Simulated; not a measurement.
**Mg2ZnP2 (P3m1): equation of state with a fit from a Python script**

Where is the equilibrium volume of Mg2ZnP2 (P3m1), and how stiff is it? The task is an equation of state with a fit, for Mg2ZnP2 (P3m1).

Computed with an electronic-structure code through its Python package. Level of theory: DFT r2SCAN, plane waves, PAW.

### Step 1. The structure

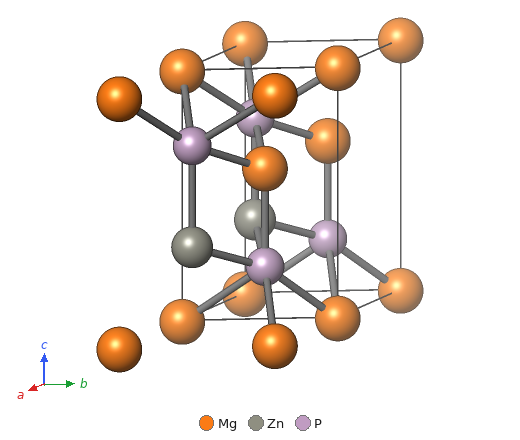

The starting structure, viewed slightly off an axis; magnesium orange, zinc grey, phosphorus pink. 2×1×1 cells are drawn. Atoms on cell faces are repeated.

No structure file is read: the coordinates are typed or built in the script.

### Step 2. Script

Contents of run_eos.py:

```python
# -*- coding: utf-8 -*-
"""Equation of state of Mg2ZnP2."""

import warnings

import dft as az
import numpy as np
from pymatgen.analysis.eos import EOS

vectors0 = np.array([
    [4.01407, 0.0, 0.0],
    [-2.00703, 3.47628, 0.0],
    [0.0, 0.0, 6.54388],
])
sites = [
    ("Mg", (1 / 3, 2 / 3, 0.63415)),
    ("Mg", (0.0, 0.0, 0.99427)),
    ("Zn", (2 / 3, 1 / 3, 0.36142)),
    ("P", (2 / 3, 1 / 3, 0.76671)),
    ("P", (1 / 3, 2 / 3, 0.24345)),
]


def make_crystal(cell):
    crystal = az.Crystal(lattice=az.Lattice.of(cell))
    for symbol, position in sites:
        crystal = crystal.atom(symbol, position)
    return crystal

warnings.simplefilter("ignore", az.DeckWarning)

# uniform scaling of the cell
volumes, energies, pressures = [], [], []
for scale in np.linspace(0.95, 1.07, 5):
    cell = vectors0 * scale ** (1 / 3)
    setup = (
        make_crystal(cell).calculation()
        .functional("r2scan")
        .pseudopotentials("paw")
        .occupations(az.OccupationsMethod.FERMI_DIRAC, width=0.05)
        .basis(600)
        .kpoints(6, 6, 4)
        .stress()
    )
    rep = setup.run().report
    volumes.append(abs(np.linalg.det(cell)) / len(sites))
    energies.append(rep["free_energy_ev"] / len(sites))
    pressures.append(np.trace(rep["stress_gpa"]) / 3)
    print(f"V = {volumes[-1]:8.4f} A^3/atom  F = {energies[-1]:.5f} eV/atom  P = {pressures[-1]:8.3f} GPa")

for form in ["murnaghan"]:
    fit = EOS(eos_name=form).fit(volumes, energies)
    print(f"{form:18s} V0 {fit.v0:8.4f} A^3/atom  B0 {fit.b0_GPa:7.1f} GPa  B1 {fit.b1:5.2f}")
```

### Step 3. The calls as engine input

The package turns the script's settings into the engine's input (first run):

```yaml
crystal:
  lattice:
    - [3.9460217693111903, 0.0, 0.0]
    - [-1.9730059694177324, 3.417348615300955, 0.0]
    - [0.0, 0.0, 6.43294534867606]
  atoms:
    - { symbol: Mg, position: [0.3333333333333333, 0.6666666666666666, 0.63415] }
    - { symbol: Mg, position: [0.0, 0.0, 0.99427] }
    - { symbol: Zn, position: [0.6666666666666666, 0.3333333333333333, 0.36142] }
    - { symbol: P, position: [0.6666666666666666, 0.3333333333333333, 0.76671] }
    - { symbol: P, position: [0.3333333333333333, 0.6666666666666666, 0.24345] }
basis:
  ecutwfc: 600.0
kpoints:
  mp_grid:
    grid: [6, 6, 4]
hamiltonian:
  xc: r2scan
  pseudopotentials:
    kind: paw
scf:
  occupations:
    method: fermi_dirac
    width: 0.05
output:
  stress: true
```

### Step 4. The run

Command:

```
python run_eos.py
```

Standard output:

```text
V =  17.3496 A^3/atom  F = -1739.98837 eV/atom  P =    4.494 GPa
V =  17.8974 A^3/atom  F = -1739.99890 eV/atom  P =    1.732 GPa
V =  18.4453 A^3/atom  F = -1740.00066 eV/atom  P =   -0.638 GPa
V =  18.9932 A^3/atom  F = -1739.99491 eV/atom  P =   -2.674 GPa
V =  19.5411 A^3/atom  F = -1739.98271 eV/atom  P =   -4.421 GPa
murnaghan          V0  18.2891 A^3/atom  B0    76.4 GPa  B1  4.12
```

Run time: 88 s. Hardware: 1 thread of Arm Neoverse V1, shared host; peak memory 0.8 GiB.

### Step 5. What changed from run to run

The engine's inputs for some of the other runs:

Run 2, against run 1:

```diff
@@ -3,3 +3,3 @@
-    - [3.9460217693111903, 0.0, 0.0]
-    - [-1.9730059694177324, 3.417348615300955, 0.0]
-    - [0.0, 0.0, 6.43294534867606]
+    - [3.9871291211415714, 0.0, 0.0]
+    - [-1.9935595941288435, 3.452948558755084, 0.0]
+    - [0.0, 0.0, 6.499960018947329]
```

Run 4, against run 1:

```diff
@@ -3,3 +3,3 @@
-    - [3.9460217693111903, 0.0, 0.0]
-    - [-1.9730059694177324, 3.417348615300955, 0.0]
-    - [0.0, 0.0, 6.43294534867606]
+    - [4.066892768092459, 0.0, 0.0]
+    - [-2.03344131824921, 3.5220257723120056, 0.0]
+    - [0.0, 0.0, 6.629993559470781]
```

Run 5, against run 1:

```diff
@@ -3,3 +3,3 @@
-    - [3.9460217693111903, 0.0, 0.0]
-    - [-1.9730059694177324, 3.417348615300955, 0.0]
-    - [0.0, 0.0, 6.43294534867606]
+    - [4.1056274114219855, 0.0, 0.0]
+    - [-2.0528085916653835, 3.555570893825474, 0.0]
+    - [0.0, 0.0, 6.693140155766118]
```

### Step 6. Run by run

The 5 runs, in the order started:

| run | volume (Å³/atom) | energy from run 3 (meV/atom) | pressure (GPa) | SCF cycles | CPU time (s) |
| --- | --- | --- | --- | --- | --- |
| 1 | 17.350 | 12.29 | 4.49 | 8 | 19 |
| 2 | 17.897 | 1.77 | 1.73 | 8 | 18 |
| 3 | 18.445 | 0.00 | -0.64 | 8 | 16 |
| 4 | 18.993 | 5.75 | -2.67 | 8 | 16 |
| 5 | 19.541 | 17.96 | -4.42 | 8 | 16 |

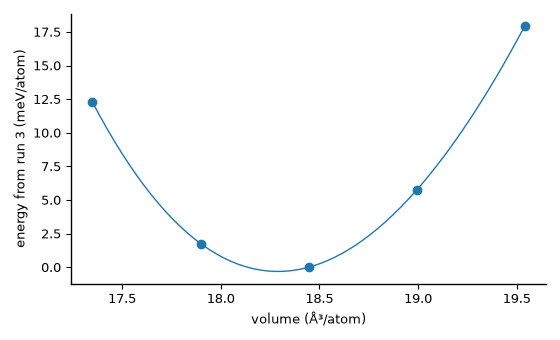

Energy against volume; the line is a third-order Birch-Murnaghan fit.

### Step 7. Summary of results

```
                      quantity           value
                 runs compared               5
               range of energy  17.96 meV/atom
lowest point, volume (Å³/atom)          18.445
      equilibrium volume (fit)   18.29 Å³/atom
            bulk modulus (fit)          76 GPa
```

**Reading.** A third-order Birch-Murnaghan fit through the 5 points has its minimum at 18.29 Å³ an atom, 0.1 % above the typed cell, with a bulk modulus of 76 GPa and dB/dP = 4.1. From that minimum the energy rises by 12.6 meV an atom on the compressed side and 18.3 meV on the expanded side. What to keep in mind:
- Shape and fractional positions are held along the curve, so the bulk modulus is an upper value where they are free to relax.
- Pressure is positive in compression.
- The structure comes from a database of computed cells and needn't be a stable or known phase.
